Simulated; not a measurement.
# SiP+ (singlet): from Hartree-Fock to the top rungs at distance Si1–P2 = 1.770 Å, 6-31G

How much of the correlation energy of SiP+ (singlet) does each wave-function method recover here?

The runs use an electronic-structure code, Gaussian basis; 6-31G, core rule «outside noble gas», up to 10 orbitals frozen.

To be run: UHF; CCSD(T) on RHF; CCSD(T) on UHF; BCCD(T) on RHF; CISD; CCSDT(Q) on RHF; CCSDT(Q) on UHF; CISDTQ; CCSDTQ on RHF; CCSDTQ on UHF; CASSCF and MRCISD+Q, 2 electrons in 2 orbitals; CASSCF and NEVPT2, 2 electrons in 2 orbitals; CASSCF and MRCISD+Q, 8 electrons in 8 orbitals; CASSCF and NEVPT4(SD), 8 electrons in 8 orbitals; CASSCF and NEVPT2, 8 electrons in 8 orbitals; Full CI.

25 further runs of the same task are left out: 1 for a known fault of the program, 19 that didn't finish, 5 set aside as unsound or not needed.

### 1 What is computed

The geometry derives from a PBE0/def2-TZVP stationary point (not a proven minimum). One bond is set to the value named and the two fragments are kept rigid.

2 atoms, charge 1, spin multiplicity 1.

Atoms are counted from 1 here; the program's logs count them from 0.

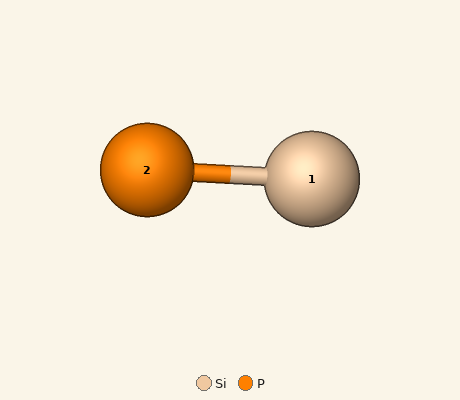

The geometry (silicon light orange, phosphorus orange); atoms are numbered from 1 in the order of the file.

As a file:

```xyz
2
PSi
Si    0.00000    0.00000    0.00000
P     0.00000    0.00000    1.77000
```

In the tables R marks a restricted determinant and U an unrestricted one; 'valence' is the active space of 8 electrons in 8 orbitals; 'pair' is the active space of 2 electrons in 2 orbitals; energies count from the table's Hartree-Fock row.

### 2 UHF

The input, in.yaml:

```yaml
crystal:
  periodic: [false, false, false]
  atoms:
    - {symbol: Si, position_ang: [0.000000, 0.000000, 0.000000]}
    - {symbol: P, position_ang: [0.000000, 0.000000, 1.770000]}
basis:
  gaussian: {orbitals: 6-31G}
total_charge: 1
magnetization: {spin_polarized: true, initial_magnetization: 0}
hamiltonian: {xc: hf}
output: {orbitals: {seedname: orbitals}}
```

Started as:

```
$ dft run in.yaml --threads 1 --pin off --events-out ev --progress --plain --max-ram 2393MiB
```

The program printed:

```text
Functional definition: HF
  name "HF"
  cite "Fock, Z. Phys. 61, 126 (1930) doi:10.1007/BF01340294"
  parent pbe
  exchange = exact_x
  correlation = 0
280 factors; integrals over basis functions are off by at most 9.2e-5 eV
mean field evaluation 1: about -17115.7266 eV, gradient 1.6e1 eV
mean field evaluation 2: about -17115.7356 eV, gradient 1.6e1 eV
mean field evaluation 4: about -17117.9645 eV, gradient 7.0e-1 eV
mean field evaluation 8: about -17117.9715 eV, gradient 6.9e-5 eV
mean field evaluation 16: about -17118.1681 eV, gradient 1.3e0 eV
mean field evaluation 32: about -17119.0768 eV, gradient 2.7e-4 eV
mean field evaluation 64: about -17119.0168 eV, gradient 1.3e-1 eV
mean field evaluation 96: about -17119.0038 eV, gradient 5.6e-1 eV
mean field evaluation 128: about -17118.9292 eV, gradient 1.8e0 eV
mean field evaluation 160: about -17119.0124 eV, gradient 1.9e-1 eV
mean field -17119.07678549 eV, -629.1144681397 hartree, gradient 2.6e-6 eV, S^2 1.143203; 9 other end points of the search recorded, 0 dependent functions left out
reference -17119.07678549 eV, -629.1144681397 hartree; 14, 14 occupied and 12, 12 virtual orbitals, 280 factors
Total energy: -17119.07678549 eV, -629.1144681397 hartree
```

Run time: 0.36 s. Hardware: 1 thread of AMD EPYC 9R45, shared host.

From the report: ⟨S²⟩ of the determinant 1.143 (pure singlet: 0.00). The determinant is far from a pure spin state, so its energy mixes those of several spin states (harmless only where they are near-degenerate, as at dissociation).

The unrestricted solution breaks the spin symmetry, so the restricted determinant is unstable here.

### 3 CCSD(T) on RHF

in.yaml, as its differences from that of step 2:

```diff
@@ -8,4 +8,3 @@
 total_charge: 1
-magnetization: {spin_polarized: true, initial_magnetization: 0}
-hamiltonian: {xc: hf}
-output: {orbitals: {seedname: orbitals}}
+magnetization: {spin_polarized: false}
+correlation: {method: ccsd_t, electrons: outside_noble_gas}
```

Launched as before.

The program printed, cut to the lines that bear on the results:

```text
Functional definition: HF
  name "HF"
  cite "Fock, Z. Phys. 61, 126 (1930) doi:10.1007/BF01340294"
  parent pbe
[...]
280 factors; integrals over basis functions are off by at most 9.2e-5 eV
[...]
mean field -17117.97149770 eV, -629.0738495626 hartree, gradient 1.1e-6 eV, S^2 0.000000; 11 other end points of the search recorded, 0 dependent functions left out; unrestricted orbitals would lower it
[...]
determinant -17117.97149770 eV, -629.0738495626 hartree, with singles and doubles -17122.12880429 eV, -629.2266277619 hartree
determinant -17116.98780718 eV, -629.0376996027 hartree, with singles and doubles -17119.46072103 eV, -629.1285775106 hartree
determinant -17107.94967417 eV, -628.7055543410 hartree, with singles and doubles -17110.14059040 eV, -628.7860690273 hartree
unrestricted determinant -17119.07678549 eV, -629.1144681397 hartree, S^2 1.1432
10 core orbitals not correlated: weight in the atoms' cores, before any rotation towards them, 1.000 or more for the frozen orbitals, at most 0.000 for the correlated occupied ones
reference -17117.97149770 eV, -629.0738495626 hartree; 4, 4 occupied and 12, 12 virtual orbitals, 280 factors
second order -3.85076168 eV of doubles, -0.00000000 eV of singles
cycle   1  -4.15533694 eV  change    2.0e-3 eV  update   5.9e-4
[...]
cycle   7  -4.15548411 eV  change   -4.7e-6 eV  update   3.1e-6
perturbative correction -0.20423101 eV, -0.0075053514 hartree
Total energy: -17122.33121283 eV, -629.2340661384 hartree
```

Run time: 0.39 s. Hardware: 1 thread of AMD EPYC 9R45, shared host.

From the report: correlation -4.3597 eV; T1 0.036; largest double amplitude 0.22.

### 4 CCSD(T) on UHF

in.yaml, as its differences from that of step 3:

```diff
@@ -8,3 +8,3 @@
 total_charge: 1
-magnetization: {spin_polarized: false}
+magnetization: {spin_polarized: true, initial_magnetization: 0}
 correlation: {method: ccsd_t, electrons: outside_noble_gas}
```

Launched as before.

The program printed, cut to the lines that bear on the results:

```text
Functional definition: HF
  name "HF"
  cite "Fock, Z. Phys. 61, 126 (1930) doi:10.1007/BF01340294"
  parent pbe
[...]
280 factors; integrals over basis functions are off by at most 9.2e-5 eV
[...]
mean field -17119.07678549 eV, -629.1144681397 hartree, gradient 1.3e-6 eV, S^2 1.143203; 25 other end points of the search recorded, 0 dependent functions left out
determinant -17119.07678549 eV, -629.1144681397 hartree, with singles and doubles -17122.02661204 eV, -629.2228722658 hartree
determinant -17119.07491065 eV, -629.1143992406 hartree, with singles and doubles -17121.93927324 eV, -629.2196626243 hartree
determinant -17118.99769313 eV, -629.1115615490 hartree, with singles and doubles -17121.60337142 eV, -629.2073184601 hartree
determinant -17118.85703507 eV, -629.1063924608 hartree, with singles and doubles -17121.92427805 eV, -629.2191115613 hartree
[...]
determinant -17119.07491065 eV, -629.1143992406 hartree, with singles and doubles -17122.04318861 eV, -629.2234814439 hartree
determinant -17118.99769313 eV, -629.1115615490 hartree, with singles and doubles -17121.63129749 eV, -629.2083447242 hartree
determinant -17118.85703507 eV, -629.1063924608 hartree, with singles and doubles -17122.08408682 eV, -629.2249844251 hartree
[...]
10 core orbitals not correlated: weight in the atoms' cores, before any rotation towards them, 1.000 or more for the frozen orbitals, at most 0.000 for the correlated occupied ones
reference -17119.07491065 eV, -629.1143992406 hartree; 4, 4 occupied and 12, 12 virtual orbitals, 280 factors
second order -1.61386460 eV of doubles, -0.00000000 eV of singles
cycle   1  -2.96827884 eV  change   -8.8e-7 eV  update   2.5e-6
perturbative correction -0.11880350 eV, -0.0043659480 hartree
WARN: the results are in doubt because among natural orbitals full CI differs from the method by -0.198 eV
Total energy: -17122.16199299 eV, -629.2278474240 hartree
In doubt: among natural orbitals full CI differs from the method by -0.198 eV
```

It took 1.6 s on 1 thread of AMD EPYC 9R45, shared host.

From the report: ⟨S²⟩ of the determinant 1.491 (pure singlet: 0.00); correlation -3.0871 eV; T1 0.136; largest double amplitude 0.23. The determinant is far from a pure spin state, so its energy mixes those of several spin states (harmless only where they are near-degenerate, as at dissociation). The program marks this result as in doubt; its last lines say why.

### 5 BCCD(T) on RHF

in.yaml, as its differences from that of step 4:

```diff
@@ -8,3 +8,3 @@
 total_charge: 1
-magnetization: {spin_polarized: true, initial_magnetization: 0}
-correlation: {method: ccsd_t, electrons: outside_noble_gas}
+magnetization: {spin_polarized: false}
+correlation: {method: bccd_t, electrons: outside_noble_gas}
```

Same command.

The program printed, cut to the lines that bear on the results:

```text
Functional definition: HF
  name "HF"
  cite "Fock, Z. Phys. 61, 126 (1930) doi:10.1007/BF01340294"
  parent pbe
[...]
280 factors; integrals over basis functions are off by at most 9.2e-5 eV
[...]
mean field -17117.97149770 eV, -629.0738495626 hartree, gradient 1.1e-6 eV, S^2 0.000000; 11 other end points of the search recorded, 0 dependent functions left out; unrestricted orbitals would lower it
[...]
determinant -17117.97149770 eV, -629.0738495626 hartree, with singles and doubles -17122.12880429 eV, -629.2266277619 hartree
determinant -17116.98780718 eV, -629.0376996027 hartree, with singles and doubles -17119.46072103 eV, -629.1285775106 hartree
determinant -17107.94967417 eV, -628.7055543410 hartree, with singles and doubles -17110.14059040 eV, -628.7860690273 hartree
unrestricted determinant -17119.07678549 eV, -629.1144681397 hartree, S^2 1.1432
10 core orbitals not correlated: weight in the atoms' cores, before any rotation towards them, 1.000 or more for the frozen orbitals, at most 0.000 for the correlated occupied ones
reference -17117.97149770 eV, -629.0738495626 hartree; 4, 4 occupied and 12, 12 virtual orbitals, 280 factors
second order -3.85076168 eV of doubles, -0.00000000 eV of singles
cycle   1  -4.08995251 eV  change    6.7e-2 eV  update   2.8e-2
[...]
cycle  11  -4.11239386 eV  change    2.2e-6 eV  update   7.6e-7
perturbative correction -0.25129255 eV, -0.0092348307 hartree
Total energy: -17122.33518411 eV, -629.2342120803 hartree
```

Wall time 0.42 s (1 thread of AMD EPYC 9R45, shared host).

From the report: correlation -4.3637 eV; largest double amplitude 0.22.

### 6 CISD

in.yaml, as its differences from that of step 5:

```diff
@@ -8,3 +8,2 @@
 total_charge: 1
-magnetization: {spin_polarized: false}
-correlation: {method: bccd_t, electrons: outside_noble_gas}
+correlation: {active_space: {ras: {orbitals: [4, 0, 12], electrons: 8, max_holes: 2, max_particles: 2}, fixed_orbitals: true}}
```

Same command.

The program printed:

```text
Functional definition: HF
  name "HF"
  cite "Fock, Z. Phys. 61, 126 (1930) doi:10.1007/BF01340294"
  parent pbe
  exchange = exact_x
  correlation = 0
280 factors; integrals over basis functions are off by at most 9.2e-5 eV
mean field evaluation 1: about -17115.7266 eV, gradient 2.3e1 eV
mean field evaluation 2: about -17115.7356 eV, gradient 2.3e1 eV
mean field evaluation 4: about -17117.9645 eV, gradient 9.9e-1 eV
mean field evaluation 8: about -17117.9715 eV, gradient 4.5e-4 eV
mean field evaluation 16: about -17107.9496 eV, gradient 1.0e-1 eV
mean field evaluation 32: about -17117.0016 eV, gradient 8.8e-3 eV
mean field evaluation 64: about -17114.9182 eV, gradient 1.2e1 eV
mean field -17117.97149770 eV, -629.0738495626 hartree, gradient 1.1e-6 eV, S^2 0.000000; 11 other end points of the search recorded, 0 dependent functions left out
reference -17117.97149770 eV, -629.0738495626 hartree; 14, 14 occupied and 12, 12 virtual orbitals, 280 factors
state -17121.70564681 eV, -629.2110770114 hartree
Total energy: -17121.70564681 eV, -629.2110770114 hartree
```

Run time: 0.21 s. Hardware: 1 thread of AMD EPYC 9R45, shared host.

From the report: 889 determinants.

### 7 CCSDT(Q) on RHF

in.yaml, as its differences from that of step 6:

```diff
@@ -8,2 +8,3 @@
 total_charge: 1
-correlation: {active_space: {ras: {orbitals: [4, 0, 12], electrons: 8, max_holes: 2, max_particles: 2}, fixed_orbitals: true}}
+magnetization: {spin_polarized: false}
+correlation: {method: ccsdt_q, electrons: outside_noble_gas}
```

Launched as before.

The program printed, cut to the lines that bear on the results:

```text
Functional definition: HF
  name "HF"
  cite "Fock, Z. Phys. 61, 126 (1930) doi:10.1007/BF01340294"
  parent pbe
[...]
493 factors; integrals over basis functions are off by at most 6.8e-8 eV
[...]
mean field -17117.97163756 eV, -629.0738547026 hartree, gradient 1.1e-6 eV, S^2 0.000000; 11 other end points of the search recorded, 0 dependent functions left out; unrestricted orbitals would lower it
[...]
determinant -17117.97163756 eV, -629.0738547026 hartree, with singles and doubles -17122.12891966 eV, -629.2266320017 hartree
determinant -17116.98785790 eV, -629.0377014669 hartree, with singles and doubles -17119.46078822 eV, -629.1285799798 hartree
determinant -17107.94981381 eV, -628.7055594725 hartree, with singles and doubles -17110.14073629 eV, -628.7860743886 hartree
unrestricted determinant -17119.07690173 eV, -629.1144724117 hartree, S^2 1.1432
10 core orbitals not correlated: weight in the atoms' cores, before any rotation towards them, 1.000 or more for the frozen orbitals, at most 0.000 for the correlated occupied ones
reference -17117.97163756 eV, -629.0738547026 hartree; 4, 4 occupied and 12, 12 virtual orbitals, 493 factors
second order -3.85078335 eV of doubles, -0.00000000 eV of singles
cycle   1  -3.58947273 eV  change    2.6e-1 eV  update   1.5e-1
[...]
cycle  14  -4.37664353 eV  change   -9.6e-7 eV  update   7.9e-7
perturbative correction -0.04461256 eV, -0.0016394812 hartree
Total energy: -17122.39289365 eV, -629.2363328668 hartree
```

It took 0.6 s on 1 thread of AMD EPYC 9R45, shared host.

From the report: correlation -4.4213 eV; T1 0.033; largest double amplitude 0.24.

### 8 CCSDT(Q) on UHF

in.yaml, as its differences from that of step 7:

```diff
@@ -8,3 +8,3 @@
 total_charge: 1
-magnetization: {spin_polarized: false}
+magnetization: {spin_polarized: true, initial_magnetization: 0}
 correlation: {method: ccsdt_q, electrons: outside_noble_gas}
```

Launched as before.

The program printed, cut to the lines that bear on the results:

```text
Functional definition: HF
  name "HF"
  cite "Fock, Z. Phys. 61, 126 (1930) doi:10.1007/BF01340294"
  parent pbe
[...]
493 factors; integrals over basis functions are off by at most 6.8e-8 eV
[...]
mean field -17119.07690174 eV, -629.1144724118 hartree, gradient 2.9e-6 eV, S^2 1.143199; 25 other end points of the search recorded, 0 dependent functions left out
determinant -17119.07690174 eV, -629.1144724118 hartree, with singles and doubles -17122.02671998 eV, -629.2228762328 hartree
determinant -17119.07503092 eV, -629.1144036604 hartree, with singles and doubles -17121.93939127 eV, -629.2196669618 hartree
determinant -17118.99779476 eV, -629.1115652839 hartree, with singles and doubles -17121.60347342 eV, -629.2073222084 hartree
determinant -17118.85715403 eV, -629.1063968323 hartree, with singles and doubles -17121.92439516 eV, -629.2191158649 hartree
[...]
determinant -17119.07503092 eV, -629.1144036604 hartree, with singles and doubles -17122.04330684 eV, -629.2234857886 hartree
determinant -17118.99779476 eV, -629.1115652839 hartree, with singles and doubles -17121.63139993 eV, -629.2083484888 hartree
determinant -17118.85715403 eV, -629.1063968323 hartree, with singles and doubles -17122.08420311 eV, -629.2249886987 hartree
[...]
10 core orbitals not correlated: weight in the atoms' cores, before any rotation towards them, 1.000 or more for the frozen orbitals, at most 0.000 for the correlated occupied ones
reference -17119.07503092 eV, -629.1144036604 hartree; 4, 4 occupied and 12, 12 virtual orbitals, 493 factors
second order -1.61388404 eV of doubles, -0.00000000 eV of singles
cycle   1  -1.86110193 eV  change   -2.5e-1 eV  update   1.0e-1
[...]
cycle  28  -3.23496956 eV  change    6.6e-8 eV  update   6.6e-8
perturbative correction -0.05439589 eV, -0.0019990123 hartree
Total energy: -17122.36439637 eV, -629.2352856112 hartree
```

It took 3.5 s on 1 thread of AMD EPYC 9R45, shared host.

From the report: ⟨S²⟩ of the determinant 1.491 (pure singlet: 0.00); correlation -3.2894 eV; T1 0.156; largest double amplitude 0.29. The determinant is far from a pure spin state, so its energy mixes those of several spin states (harmless only where they are near-degenerate, as at dissociation).

### 9 CISDTQ

in.yaml, as its differences from that of step 8:

```diff
@@ -8,3 +8,2 @@
 total_charge: 1
-magnetization: {spin_polarized: true, initial_magnetization: 0}
-correlation: {method: ccsdt_q, electrons: outside_noble_gas}
+correlation: {active_space: {ras: {orbitals: [4, 0, 12], electrons: 8, max_holes: 4, max_particles: 4}, fixed_orbitals: true}}
```

Launched as before.

The program printed:

```text
Functional definition: HF
  name "HF"
  cite "Fock, Z. Phys. 61, 126 (1930) doi:10.1007/BF01340294"
  parent pbe
  exchange = exact_x
  correlation = 0
280 factors; integrals over basis functions are off by at most 9.2e-5 eV
mean field evaluation 1: about -17115.7266 eV, gradient 2.3e1 eV
mean field evaluation 2: about -17115.7356 eV, gradient 2.3e1 eV
mean field evaluation 4: about -17117.9645 eV, gradient 9.9e-1 eV
mean field evaluation 8: about -17117.9715 eV, gradient 4.5e-4 eV
mean field evaluation 16: about -17107.9496 eV, gradient 1.0e-1 eV
mean field evaluation 32: about -17117.0016 eV, gradient 8.8e-3 eV
mean field evaluation 64: about -17114.9182 eV, gradient 1.2e1 eV
mean field -17117.97149770 eV, -629.0738495626 hartree, gradient 1.1e-6 eV, S^2 0.000000; 11 other end points of the search recorded, 0 dependent functions left out
reference -17117.97149770 eV, -629.0738495626 hartree; 14, 14 occupied and 12, 12 virtual orbitals, 280 factors
state -17122.32838131 eV, -629.2339620821 hartree
Total energy: -17122.32838131 eV, -629.2339620821 hartree
```

It took 0.69 s on 1 thread of AMD EPYC 9R45, shared host.

From the report: 71,423 determinants.

### 10 CCSDTQ on RHF

in.yaml, as its differences from that of step 9:

```diff
@@ -8,2 +8,3 @@
 total_charge: 1
-correlation: {active_space: {ras: {orbitals: [4, 0, 12], electrons: 8, max_holes: 4, max_particles: 4}, fixed_orbitals: true}}
+magnetization: {spin_polarized: false}
+correlation: {method: ccsdtq, electrons: outside_noble_gas}
```

Launched as before.

The program printed, cut to the lines that bear on the results:

```text
Functional definition: HF
  name "HF"
  cite "Fock, Z. Phys. 61, 126 (1930) doi:10.1007/BF01340294"
  parent pbe
[...]
493 factors; integrals over basis functions are off by at most 6.8e-8 eV
[...]
mean field -17117.97163756 eV, -629.0738547026 hartree, gradient 1.1e-6 eV, S^2 0.000000; 11 other end points of the search recorded, 0 dependent functions left out; unrestricted orbitals would lower it
[...]
determinant -17117.97163756 eV, -629.0738547026 hartree, with singles and doubles -17122.12891966 eV, -629.2266320017 hartree
determinant -17116.98785790 eV, -629.0377014669 hartree, with singles and doubles -17119.46078822 eV, -629.1285799798 hartree
determinant -17107.94981381 eV, -628.7055594725 hartree, with singles and doubles -17110.14073629 eV, -628.7860743886 hartree
unrestricted determinant -17119.07690173 eV, -629.1144724117 hartree, S^2 1.1432
10 core orbitals not correlated: weight in the atoms' cores, before any rotation towards them, 1.000 or more for the frozen orbitals, at most 0.000 for the correlated occupied ones
reference -17117.97163756 eV, -629.0738547026 hartree; 4, 4 occupied and 12, 12 virtual orbitals, 493 factors
second order -3.85078335 eV of doubles, -0.00000000 eV of singles
cycle   1  -3.58947286 eV  change    2.6e-1 eV  update   1.5e-1
[...]
cycle  18  -4.40848861 eV  change   -1.6e-7 eV  update   1.2e-7
Total energy: -17122.38012618 eV, -629.2358636710 hartree
```

Wall time 2.3 s (1 thread of AMD EPYC 9R45, shared host).

From the report: correlation -4.4085 eV; T1 0.033; largest double amplitude 0.25.

### 11 CCSDTQ on UHF

in.yaml, as its differences from that of step 10:

```diff
@@ -8,3 +8,3 @@
 total_charge: 1
-magnetization: {spin_polarized: false}
+magnetization: {spin_polarized: true, initial_magnetization: 0}
 correlation: {method: ccsdtq, electrons: outside_noble_gas}
```

Launched as before.

The program printed, cut to the lines that bear on the results:

```text
Functional definition: HF
  name "HF"
  cite "Fock, Z. Phys. 61, 126 (1930) doi:10.1007/BF01340294"
  parent pbe
[...]
493 factors; integrals over basis functions are off by at most 6.8e-8 eV
[...]
mean field -17119.07690174 eV, -629.1144724118 hartree, gradient 2.9e-6 eV, S^2 1.143199; 25 other end points of the search recorded, 0 dependent functions left out
determinant -17119.07690174 eV, -629.1144724118 hartree, with singles and doubles -17122.02671998 eV, -629.2228762328 hartree
determinant -17119.07503092 eV, -629.1144036604 hartree, with singles and doubles -17121.93939127 eV, -629.2196669618 hartree
determinant -17118.99779476 eV, -629.1115652839 hartree, with singles and doubles -17121.60347342 eV, -629.2073222084 hartree
determinant -17118.85715403 eV, -629.1063968323 hartree, with singles and doubles -17121.92439516 eV, -629.2191158649 hartree
[...]
determinant -17119.07690174 eV, -629.1144724118 hartree, with singles and doubles -17122.22459672 eV, -629.2301480689 hartree
determinant -17119.07503092 eV, -629.1144036604 hartree, with singles and doubles -17122.04330684 eV, -629.2234857886 hartree
determinant -17118.99779476 eV, -629.1115652839 hartree, with singles and doubles -17121.63139993 eV, -629.2083484888 hartree
determinant -17118.85715403 eV, -629.1063968323 hartree, with singles and doubles -17122.08420311 eV, -629.2249886987 hartree
[...]
10 core orbitals not correlated: weight in the atoms' cores, before any rotation towards them, 1.000 or more for the frozen orbitals, at most 0.000 for the correlated occupied ones
reference -17119.07503092 eV, -629.1144036604 hartree; 4, 4 occupied and 12, 12 virtual orbitals, 493 factors
second order -1.61388404 eV of doubles, -0.00000000 eV of singles
cycle   1  -1.86110193 eV  change   -2.5e-1 eV  update   1.0e-1
[...]
cycle  28  -3.30166279 eV  change    2.2e-7 eV  update   1.8e-7
Total energy: -17122.37669371 eV, -629.2357375300 hartree
```

Run time: 19 s. Hardware: 1 thread of AMD EPYC 9R45, shared host; peak memory 0.25 GiB.

From the report: ⟨S²⟩ of the determinant 1.491 (pure singlet: 0.00); correlation -3.3017 eV; T1 0.162; largest double amplitude 0.31. The determinant is far from a pure spin state, so its energy mixes those of several spin states (harmless only where they are near-degenerate, as at dissociation).

(Part 1 of 2 ends here.)
